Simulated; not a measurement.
# AlH4 (doublet): from Hartree-Fock to the top rungs at scale of all distances = 1.285, 6-31G

How much of the correlation energy of AlH4 (doublet) does each wave-function method recover here?

Program: an electronic-structure code, Gaussian basis. Level of theory: 6-31G, core rule «outside noble gas», up to 5 orbitals frozen. These are calculated values, not measurements.

Plan: UHF; CCSD(T) on ROHF; CCSD(T) on UHF; BCCD(T) on ROHF; CISD; CCSDT(Q) on ROHF; CCSDT(Q) on UHF; CISDTQ; CCSDTQ on ROHF; CCSDTQ on UHF; CASSCF and MRCISD+Q, 3 electrons in 3 orbitals; CASSCF and NEVPT2, 3 electrons in 3 orbitals; CASSCF and MRCISD+Q, 7 electrons in 8 orbitals; CASSCF and NEVPT2, 7 electrons in 8 orbitals; Full CI.

20 further runs of the same task are left out: 5 for a known fault of the program, 10 that didn't finish, 5 set aside as unsound or not needed.

## Step 1: The system

The geometry derives from a PBE0/def2-TZVP stationary point (not a proven minimum). All distances are scaled together.

5 atoms, charge 0, spin multiplicity 2.

Atoms are counted from 1 here; the program's logs count them from 0.

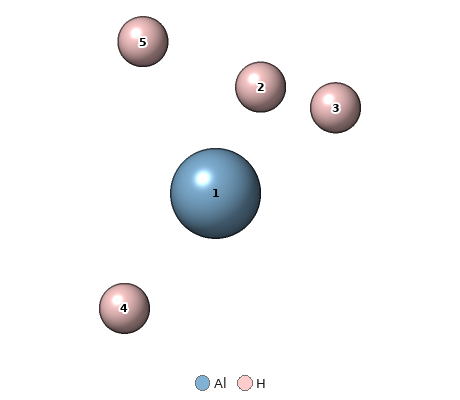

The structure; aluminium light blue, hydrogen pink; atoms are numbered from 1 in the order of the file.

In the tables R marks a restricted open-shell determinant and U an unrestricted one; 'valence' is the active space of 7 electrons in 8 orbitals; 'pair' is the active space of 3 electrons in 3 orbitals; energies count from the table's Hartree-Fock row.

## Step 2: UHF

The input, in.yaml:

```yaml
crystal:
  periodic: [false, false, false]
  atoms:
    - {symbol: Al, position_ang: [-0.076929, 0.000188, -0.170607]}
    - {symbol: H, position_ang: [0.576608, 0.002315, 2.551717]}
    - {symbol: H, position_ang: [-0.407429, -0.011445, 2.513960]}
    - {symbol: H, position_ang: [0.942292, 1.777553, -0.242604]}
    - {symbol: H, position_ang: [0.947832, -1.773466, -0.256088]}
basis:
  gaussian: {orbitals: 6-31G}
magnetization: {spin_polarized: true, initial_magnetization: 1}
hamiltonian: {xc: hf}
output: {orbitals: {seedname: orbitals}}
```

Run with:

```console
dft run in.yaml --threads 1 --pin off --events-out ev --progress --plain --max-ram 2393MiB
```

The program printed:

```text
Functional definition: HF
  name "HF"
  cite "Fock, Z. Phys. 61, 126 (1930) doi:10.1007/BF01340294"
  parent pbe
  exchange = exact_x
  correlation = 0
266 factors; integrals over basis functions are off by at most 9.2e-4 eV
mean field evaluation 1: about -6639.7681 eV, gradient 5.9e0 eV
mean field evaluation 2: about -6639.7679 eV, gradient 5.9e0 eV
mean field evaluation 4: about -6640.5082 eV, gradient 9.5e-1 eV
mean field evaluation 8: about -6640.5393 eV, gradient 2.4e-3 eV
mean field evaluation 16: about -6640.4715 eV, gradient 6.1e-1 eV
mean field evaluation 32: about -6640.5120 eV, gradient 4.2e-1 eV
mean field -6640.53928399 eV, -244.0353175673 hartree, gradient 3.1e-5 eV, S^2 0.810283; 0 other end points of the search recorded, 0 dependent functions left out
reference -6640.53928399 eV, -244.0353175673 hartree; 9, 8 occupied and 12, 13 virtual orbitals, 266 factors
Total energy: -6640.53928399 eV, -244.0353175673 hartree
```

Run time: 0.12 s. Hardware: 1 thread of Arm Neoverse V2, shared host.

From the report: ⟨S²⟩ of the determinant 0.810 (pure doublet: 0.75).

## Step 3: CCSD(T) on ROHF

Changes to in.yaml since step 2:

```diff
@@ -10,4 +10,3 @@
   gaussian: {orbitals: 6-31G}
-magnetization: {spin_polarized: true, initial_magnetization: 1}
-hamiltonian: {xc: hf}
-output: {orbitals: {seedname: orbitals}}
+magnetization: {spin_polarized: false, initial_magnetization: 1}
+correlation: {method: ccsd_t, electrons: outside_noble_gas}
```

Launched as before.

The program printed (excerpt; [...] marks lines left out):

```text
Functional definition: HF
  name "HF"
  cite "Fock, Z. Phys. 61, 126 (1930) doi:10.1007/BF01340294"
  parent pbe
[...]
266 factors; integrals over basis functions are off by at most 9.2e-4 eV
[...]
mean field -6640.43227107 eV, -244.0313849153 hartree, gradient 4.1e-6 eV, S^2 0.750000; 2 other end points of the search recorded, 0 dependent functions left out
determinant -6640.43227107 eV, -244.0313849153 hartree, with singles and doubles -6642.96176501 eV, -244.1243421028 hartree
determinant -6637.64957393 eV, -243.9291226816 hartree, with singles and doubles -6640.71877655 eV, -244.0419137975 hartree
determinant -6636.95922773 eV, -243.9037529265 hartree, with singles and doubles -6640.42009642 eV, -244.0309375051 hartree
5 core orbitals not correlated: weight in the atoms' cores, before any rotation towards them, 1.000 or more for the frozen orbitals, at most 0.000 for the correlated occupied ones
reference -6640.43227107 eV, -244.0313849153 hartree; 4, 3 occupied and 12, 13 virtual orbitals, 266 factors
second order -1.57836833 eV of doubles, -0.02410938 eV of singles
cycle   1  -2.52979960 eV  change   -3.1e-4 eV  update   9.5e-4
[...]
cycle   8  -2.53041981 eV  change   -1.3e-6 eV  update   2.1e-6
perturbative correction -0.03791472 eV, -0.0013933404 hartree
Total energy: -6643.00060560 eV, -244.1257694684 hartree
```

Run time: 0.27 s. Hardware: 1 thread of Arm Neoverse V2, shared host.

From the report: correlation -2.5683 eV; T1 0.030; largest double amplitude 0.08.

## Step 4: CCSD(T) on UHF

Changes to in.yaml since step 3:

```diff
@@ -10,3 +10,3 @@
   gaussian: {orbitals: 6-31G}
-magnetization: {spin_polarized: false, initial_magnetization: 1}
+magnetization: {spin_polarized: true, initial_magnetization: 1}
 correlation: {method: ccsd_t, electrons: outside_noble_gas}
```

The command is unchanged.

The program printed (excerpt; [...] marks lines left out):

```text
Functional definition: HF
  name "HF"
  cite "Fock, Z. Phys. 61, 126 (1930) doi:10.1007/BF01340294"
  parent pbe
[...]
266 factors; integrals over basis functions are off by at most 9.2e-4 eV
[...]
mean field -6640.53928399 eV, -244.0353175673 hartree, gradient 1.3e-6 eV, S^2 0.810284; 4 other end points of the search recorded, 0 dependent functions left out
determinant -6640.53928399 eV, -244.0353175673 hartree, with singles and doubles -6642.96661583 eV, -244.1245203673 hartree
determinant -6638.01588515 eV, -243.9425843707 hartree, with singles and doubles -6640.68158856 eV, -244.0405471639 hartree
determinant -6637.96756625 eV, -243.9408086836 hartree, with singles and doubles -6640.43083749 eV, -244.0313322319 hartree
5 core orbitals not correlated: weight in the atoms' cores, before any rotation towards them, 1.000 or more for the frozen orbitals, at most 0.000 for the correlated occupied ones
reference -6640.53928399 eV, -244.0353175673 hartree; 4, 3 occupied and 12, 13 virtual orbitals, 266 factors
second order -1.49391369 eV of doubles, -0.00000000 eV of singles
cycle   1  -2.42766457 eV  change   -3.3e-4 eV  update   5.7e-4
[...]
cycle   9  -2.42801696 eV  change    3.9e-6 eV  update   8.9e-7
perturbative correction -0.03248317 eV, -0.0011937344 hartree
Total energy: -6642.99978411 eV, -244.1257392791 hartree
```

Run time: 0.36 s. Hardware: 1 thread of Arm Neoverse V2, shared host.

From the report: ⟨S²⟩ of the determinant 0.810 (pure doublet: 0.75); correlation -2.4605 eV; T1 0.030; largest double amplitude 0.08.

## Step 5: BCCD(T) on ROHF

Changes to in.yaml since step 4:

```diff
@@ -10,3 +10,3 @@
   gaussian: {orbitals: 6-31G}
-magnetization: {spin_polarized: true, initial_magnetization: 1}
-correlation: {method: ccsd_t, electrons: outside_noble_gas}
+magnetization: {spin_polarized: false, initial_magnetization: 1}
+correlation: {method: bccd_t, electrons: outside_noble_gas}
```

Same command.

The program printed (excerpt; [...] marks lines left out):

```text
Functional definition: HF
  name "HF"
  cite "Fock, Z. Phys. 61, 126 (1930) doi:10.1007/BF01340294"
  parent pbe
[...]
266 factors; integrals over basis functions are off by at most 9.2e-4 eV
[...]
mean field -6640.43227107 eV, -244.0313849153 hartree, gradient 4.1e-6 eV, S^2 0.750000; 2 other end points of the search recorded, 0 dependent functions left out
determinant -6640.43227107 eV, -244.0313849153 hartree, with singles and doubles -6642.96176501 eV, -244.1243421028 hartree
determinant -6637.64957393 eV, -243.9291226816 hartree, with singles and doubles -6640.71877655 eV, -244.0419137975 hartree
determinant -6636.95922773 eV, -243.9037529265 hartree, with singles and doubles -6640.42009642 eV, -244.0309375051 hartree
5 core orbitals not correlated: weight in the atoms' cores, before any rotation towards them, 1.000 or more for the frozen orbitals, at most 0.000 for the correlated occupied ones
reference -6640.43227107 eV, -244.0313849153 hartree; 4, 3 occupied and 12, 13 virtual orbitals, 266 factors
second order -1.57836833 eV of doubles, -0.02410938 eV of singles
cycle   1  -2.53540864 eV  change   -5.9e-3 eV  update   8.8e-3
[...]
cycle  10  -2.53061308 eV  change    1.8e-6 eV  update   3.0e-6
perturbative correction -0.03755165 eV, -0.0013799976 hartree
Total energy: -6643.00043580 eV, -244.1257632283 hartree
```

It took 0.33 s on 1 thread of Arm Neoverse V2, shared host.

From the report: correlation -2.5682 eV; largest double amplitude 0.08.

## Step 6: CISD

Changes to in.yaml since step 5:

```diff
@@ -11,2 +11,2 @@
 magnetization: {spin_polarized: false, initial_magnetization: 1}
-correlation: {method: bccd_t, electrons: outside_noble_gas}
+correlation: {active_space: {ras: {orbitals: [3, 1, 12], electrons: 7, max_holes: 2, max_particles: 2}, fixed_orbitals: true}}
```

The command is unchanged.

The program printed:

```text
Functional definition: HF
  name "HF"
  cite "Fock, Z. Phys. 61, 126 (1930) doi:10.1007/BF01340294"
  parent pbe
  exchange = exact_x
  correlation = 0
266 factors; integrals over basis functions are off by at most 9.2e-4 eV
mean field evaluation 1: about -6639.7773 eV, gradient 6.8e0 eV
mean field evaluation 2: about -6639.7770 eV, gradient 6.8e0 eV
mean field evaluation 4: about -6640.3943 eV, gradient 9.4e-1 eV
mean field evaluation 8: about -6640.4322 eV, gradient 3.8e-2 eV
mean field -6640.43227107 eV, -244.0313849153 hartree, gradient 4.1e-6 eV, S^2 0.750000; 0 other end points of the search recorded, 0 dependent functions left out
reference -6640.43227107 eV, -244.0313849153 hartree; 9, 8 occupied and 12, 13 virtual orbitals, 266 factors
state -6642.81390658 eV, -244.1189084060 hartree
Total energy: -6642.81390658 eV, -244.1189084060 hartree
```

Run time: 0.33 s. Hardware: 1 thread of Arm Neoverse V2, shared host.

From the report: 3,616 determinants.

## Step 7: CCSDT(Q) on ROHF

Changes to in.yaml since step 6:

```diff
@@ -11,2 +11,2 @@
 magnetization: {spin_polarized: false, initial_magnetization: 1}
-correlation: {active_space: {ras: {orbitals: [3, 1, 12], electrons: 7, max_holes: 2, max_particles: 2}, fixed_orbitals: true}}
+correlation: {method: ccsdt_q, electrons: outside_noble_gas}
```

The command is unchanged.

The program printed (excerpt; [...] marks lines left out):

```text
Functional definition: HF
  name "HF"
  cite "Fock, Z. Phys. 61, 126 (1930) doi:10.1007/BF01340294"
  parent pbe
[...]
461 factors; integrals over basis functions are off by at most 5.1e-8 eV
[...]
mean field -6640.43231750 eV, -244.0313866215 hartree, gradient 4.2e-6 eV, S^2 0.750000; 2 other end points of the search recorded, 0 dependent functions left out
determinant -6640.43231750 eV, -244.0313866215 hartree, with singles and doubles -6642.96181720 eV, -244.1243440207 hartree
determinant -6637.64966411 eV, -243.9291259954 hartree, with singles and doubles -6640.71885617 eV, -244.0419167235 hartree
determinant -6636.95927542 eV, -243.9037546792 hartree, with singles and doubles -6640.42017051 eV, -244.0309402278 hartree
5 core orbitals not correlated: weight in the atoms' cores, before any rotation towards them, 1.000 or more for the frozen orbitals, at most 0.000 for the correlated occupied ones
reference -6640.43231750 eV, -244.0313866215 hartree; 4, 3 occupied and 12, 13 virtual orbitals, 461 factors
second order -1.57840981 eV of doubles, -0.02410940 eV of singles
cycle   1  -2.12939904 eV  change   -5.3e-1 eV  update   8.3e-2
[...]
cycle  16  -2.59033354 eV  change   -8.1e-7 eV  update   6.2e-7
perturbative correction -0.00078628 eV, -0.0000288951 hartree
Total energy: -6643.02343732 eV, -244.1266085185 hartree
```

Run time: 0.81 s. Hardware: 1 thread of Arm Neoverse V2, shared host.

From the report: correlation -2.5911 eV; T1 0.031; largest double amplitude 0.09.

## Step 8: CCSDT(Q) on UHF

Changes to in.yaml since step 7:

```diff
@@ -10,3 +10,3 @@
   gaussian: {orbitals: 6-31G}
-magnetization: {spin_polarized: false, initial_magnetization: 1}
+magnetization: {spin_polarized: true, initial_magnetization: 1}
 correlation: {method: ccsdt_q, electrons: outside_noble_gas}
```

Same command.

The program printed (excerpt; [...] marks lines left out):

```text
Functional definition: HF
  name "HF"
  cite "Fock, Z. Phys. 61, 126 (1930) doi:10.1007/BF01340294"
  parent pbe
[...]
461 factors; integrals over basis functions are off by at most 5.1e-8 eV
[...]
mean field -6640.53933401 eV, -244.0353194056 hartree, gradient 1.4e-6 eV, S^2 0.810287; 4 other end points of the search recorded, 0 dependent functions left out
determinant -6640.53933401 eV, -244.0353194056 hartree, with singles and doubles -6642.96666939 eV, -244.1245223357 hartree
determinant -6638.01599180 eV, -243.9425882899 hartree, with singles and doubles -6640.68156805 eV, -244.0405464103 hartree
determinant -6637.96761970 eV, -243.9408106477 hartree, with singles and doubles -6640.43092164 eV, -244.0313353244 hartree
5 core orbitals not correlated: weight in the atoms' cores, before any rotation towards them, 1.000 or more for the frozen orbitals, at most 0.000 for the correlated occupied ones
reference -6640.53933401 eV, -244.0353194056 hartree; 4, 3 occupied and 12, 13 virtual orbitals, 461 factors
second order -1.49394794 eV of doubles, -0.00000000 eV of singles
cycle   1  -1.99585752 eV  change   -5.0e-1 eV  update   8.2e-2
[...]
cycle  16  -2.48335137 eV  change   -3.7e-7 eV  update   4.2e-7
perturbative correction -0.00103131 eV, -0.0000378998 hartree
Total energy: -6643.02371668 eV, -244.1266187849 hartree
```

Run time: 1.1 s. Hardware: 1 thread of Arm Neoverse V2, shared host.

From the report: ⟨S²⟩ of the determinant 0.810 (pure doublet: 0.75); correlation -2.4844 eV; T1 0.031; largest double amplitude 0.09.

## Step 9: CISDTQ

Changes to in.yaml since step 8:

```diff
@@ -10,3 +10,3 @@
   gaussian: {orbitals: 6-31G}
-magnetization: {spin_polarized: true, initial_magnetization: 1}
-correlation: {method: ccsdt_q, electrons: outside_noble_gas}
+magnetization: {spin_polarized: false, initial_magnetization: 1}
+correlation: {active_space: {ras: {orbitals: [3, 1, 12], electrons: 7, max_holes: 4, max_particles: 4}, fixed_orbitals: true}}
```

The command is unchanged.

The program printed:

```text
Functional definition: HF
  name "HF"
  cite "Fock, Z. Phys. 61, 126 (1930) doi:10.1007/BF01340294"
  parent pbe
  exchange = exact_x
  correlation = 0
266 factors; integrals over basis functions are off by at most 9.2e-4 eV
mean field evaluation 1: about -6639.7773 eV, gradient 6.8e0 eV
mean field evaluation 2: about -6639.7770 eV, gradient 6.8e0 eV
mean field evaluation 4: about -6640.3943 eV, gradient 9.4e-1 eV
mean field evaluation 8: about -6640.4322 eV, gradient 3.8e-2 eV
mean field -6640.43227107 eV, -244.0313849153 hartree, gradient 4.1e-6 eV, S^2 0.750000; 0 other end points of the search recorded, 0 dependent functions left out
reference -6640.43227107 eV, -244.0313849153 hartree; 9, 8 occupied and 12, 13 virtual orbitals, 266 factors
state -6643.01714001 eV, -244.1263770966 hartree
Total energy: -6643.01714001 eV, -244.1263770966 hartree
```

Run time: 1.6 s. Hardware: 1 thread of Arm Neoverse V2, shared host.

From the report: 209,952 determinants.

## Step 10: CCSDTQ on ROHF

Changes to in.yaml since step 9:

```diff
@@ -11,2 +11,2 @@
 magnetization: {spin_polarized: false, initial_magnetization: 1}
-correlation: {active_space: {ras: {orbitals: [3, 1, 12], electrons: 7, max_holes: 4, max_particles: 4}, fixed_orbitals: true}}
+correlation: {method: ccsdtq, electrons: outside_noble_gas}
```

Launched as before.

The program printed (excerpt; [...] marks lines left out):

```text
Functional definition: HF
  name "HF"
  cite "Fock, Z. Phys. 61, 126 (1930) doi:10.1007/BF01340294"
  parent pbe
[...]
461 factors; integrals over basis functions are off by at most 5.1e-8 eV
[...]
mean field -6640.43231750 eV, -244.0313866215 hartree, gradient 4.2e-6 eV, S^2 0.750000; 2 other end points of the search recorded, 0 dependent functions left out
determinant -6640.43231750 eV, -244.0313866215 hartree, with singles and doubles -6642.96181720 eV, -244.1243440207 hartree
determinant -6637.64966411 eV, -243.9291259954 hartree, with singles and doubles -6640.71885617 eV, -244.0419167235 hartree
determinant -6636.95927542 eV, -243.9037546792 hartree, with singles and doubles -6640.42017051 eV, -244.0309402278 hartree
5 core orbitals not correlated: weight in the atoms' cores, before any rotation towards them, 1.000 or more for the frozen orbitals, at most 0.000 for the correlated occupied ones
reference -6640.43231750 eV, -244.0313866215 hartree; 4, 3 occupied and 12, 13 virtual orbitals, 461 factors
second order -1.57840981 eV of doubles, -0.02410940 eV of singles
cycle   1  -2.12939904 eV  change   -5.3e-1 eV  update   8.3e-2
[...]
cycle  17  -2.59145341 eV  change    7.6e-8 eV  update   5.3e-7
Total energy: -6643.02377091 eV, -244.1266207778 hartree
```

Run time: 8.5 s. Hardware: 1 thread of Arm Neoverse V2, shared host.

From the report: correlation -2.5915 eV; T1 0.031; largest double amplitude 0.09.

## Step 11: CCSDTQ on UHF

Changes to in.yaml since step 10:

```diff
@@ -10,3 +10,3 @@
   gaussian: {orbitals: 6-31G}
-magnetization: {spin_polarized: false, initial_magnetization: 1}
+magnetization: {spin_polarized: true, initial_magnetization: 1}
 correlation: {method: ccsdtq, electrons: outside_noble_gas}
```

The command is unchanged.

The program printed (excerpt; [...] marks lines left out):

```text
Functional definition: HF
  name "HF"
  cite "Fock, Z. Phys. 61, 126 (1930) doi:10.1007/BF01340294"
  parent pbe
[...]
461 factors; integrals over basis functions are off by at most 5.1e-8 eV
[...]
mean field -6640.53933401 eV, -244.0353194056 hartree, gradient 1.4e-6 eV, S^2 0.810287; 4 other end points of the search recorded, 0 dependent functions left out
determinant -6640.53933401 eV, -244.0353194056 hartree, with singles and doubles -6642.96666939 eV, -244.1245223357 hartree
determinant -6638.01599180 eV, -243.9425882899 hartree, with singles and doubles -6640.68156805 eV, -244.0405464103 hartree
determinant -6637.96761970 eV, -243.9408106477 hartree, with singles and doubles -6640.43092164 eV, -244.0313353244 hartree
5 core orbitals not correlated: weight in the atoms' cores, before any rotation towards them, 1.000 or more for the frozen orbitals, at most 0.000 for the correlated occupied ones
reference -6640.53933401 eV, -244.0353194056 hartree; 4, 3 occupied and 12, 13 virtual orbitals, 461 factors
second order -1.49394794 eV of doubles, -0.00000000 eV of singles
cycle   1  -1.99585752 eV  change   -5.0e-1 eV  update   8.2e-2
[...]
cycle  16  -2.48462265 eV  change   -2.7e-7 eV  update   4.1e-7
Total energy: -6643.02395666 eV, -244.1266276040 hartree
```

Wall time 9.5 s (1 thread of Arm Neoverse V2, shared host).

From the report: ⟨S²⟩ of the determinant 0.810 (pure doublet: 0.75); correlation -2.4846 eV; T1 0.031; largest double amplitude 0.09.

## Step 12: CASSCF and MRCISD+Q, 3 electrons in 3 orbitals

Changes to in.yaml since step 11:

```diff
@@ -10,3 +10,3 @@
   gaussian: {orbitals: 6-31G}
-magnetization: {spin_polarized: true, initial_magnetization: 1}
-correlation: {method: ccsdtq, electrons: outside_noble_gas}
+magnetization: {spin_polarized: false, initial_magnetization: 1}
+correlation: {method: fic_mrcisd_q, electrons: outside_noble_gas, active_space: {window: {electrons: 3, orbitals: 3}}}
```

The command is unchanged.

The program printed (excerpt; [...] marks lines left out):

```text
Functional definition: HF
  name "HF"
  cite "Fock, Z. Phys. 61, 126 (1930) doi:10.1007/BF01340294"
  parent pbe
[...]
266 factors; integrals over basis functions are off by at most 9.2e-4 eV
[...]
mean field -6640.43227107 eV, -244.0313849153 hartree, gradient 4.1e-6 eV, S^2 0.750000; 0 other end points of the search recorded, 0 dependent functions left out
reference -6640.43227107 eV, -244.0313849153 hartree; 9, 8 occupied and 12, 13 virtual orbitals, 266 factors
state -6641.18079131 eV, -244.0588925268 hartree
contracted CI cycle   1: correlation 0.00000000 eV, 0.0000000000 hartree, residual 7.09e0 eV
contracted CI cycle   2: correlation -1.58675376 eV, -0.0583121251 hartree, residual 1.75e0 eV
contracted CI cycle   3: correlation -1.70619882 eV, -0.0627016500 hartree, residual 5.00e-1 eV
contracted CI cycle   4: correlation -1.71460597 eV, -0.0630106073 hartree, residual 1.87e-1 eV
[...]
contracted CI cycle   4: correlation -1.84448282 eV, -0.0677834933 hartree, residual 2.16e-1 eV
contracted CI cycle   5: correlation -1.84596625 eV, -0.0678380084 hartree, residual 1.03e-1 eV
contracted CI cycle   6: correlation -1.84624270 eV, -0.0678481677 hartree, residual 4.45e-2 eV
contracted CI cycle   7: correlation -1.84630727 eV, -0.0678505408 hartree, residual 1.84e-2 eV
contracted CI cycle   8: correlation -1.84631895 eV, -0.0678509701 hartree, residual 7.65e-3 eV
contracted CI cycle   9: correlation -1.84632068 eV, -0.0678510336 hartree, residual 2.96e-3 eV
contracted CI cycle  10: correlation -1.84632092 eV, -0.0678510423 hartree, residual 1.14e-3 eV
state -6641.05754959 eV, -244.0543634768 hartree; corrected -6643.04993246 eV, -244.1275821968 hartree
state -6641.05754959 eV, -244.0543634768 hartree; corrected -6643.04993246 eV, -244.1275821968 hartree
WARN: the results are in doubt because another end's mean lies 0.123 eV lower, and its corrected mean 0.001 eV higher
Total energy: -6643.04993246 eV, -244.1275821968 hartree
In doubt: another end's mean lies 0.123 eV lower, and its corrected mean 0.001 eV higher
```

It took 0.36 s on 1 thread of Arm Neoverse V2, shared host.

From the report: 9 determinants; active occupations 1.94, 1.00, 0.06. Mind the lines of doubt at the end of the log.

(Part 1 of 2 ends here.)
